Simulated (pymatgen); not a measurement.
# TiO₂ seen with X-rays and with neutrons

TiO₂ in the orthorhombic space group Pbcn, a = 4.515 Å, b = 5.497 Å and c = 4.939 Å. Both patterns were computed from this one structure by kinematic theory, for Cu Kα₁ radiation (1.5406 Å) and neutrons of 1.909 Å (nuclear scattering alone). The axis Q = 4π sin θ/λ doesn’t depend on the wavelength, so lines of the same planes stand at the same place.

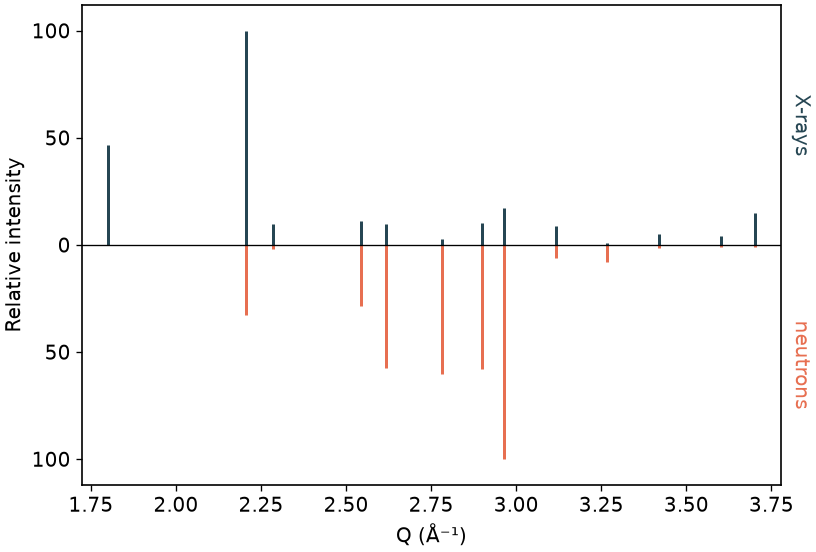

In the range that both cover, (111) (d = 2.850 Å) is the strongest line with X-rays and (121) (d = 2.120 Å) with neutrons. (121) goes from 17 % with X-rays to 100 % with neutrons. (111) goes from 100 % with X-rays to 33 % with neutrons. X-rays scatter from electrons, so Ti with 22 of them outweighs O with 8, and the atoms' scattering falls off towards high Q. Neutrons scatter from nuclei, without such a fall-off, and with scattering lengths that have nothing to do with the number of electrons: −3.4 fm for Ti and 5.8 fm for O. The negative sign of Ti means a phase opposite to that of the other nuclei. The X-ray pattern was computed with B factors of 0.8 to 1.2 Å², the neutron pattern with B factors of 1.4 to 1.8 Å². Both patterns are scaled to their strongest line in the range shown; lines under about 1 % are missing. TiO₂ normally takes another structure (P4₂/mnm).

What the underlying runs cost (pymatgen, TiO2), all on 1 thread of Arm Neoverse V1, shared host:

| run | wall time |
| --- | --- |
| X-ray powder pattern | 1.7 s |
| neutron powder pattern | 1.8 s |
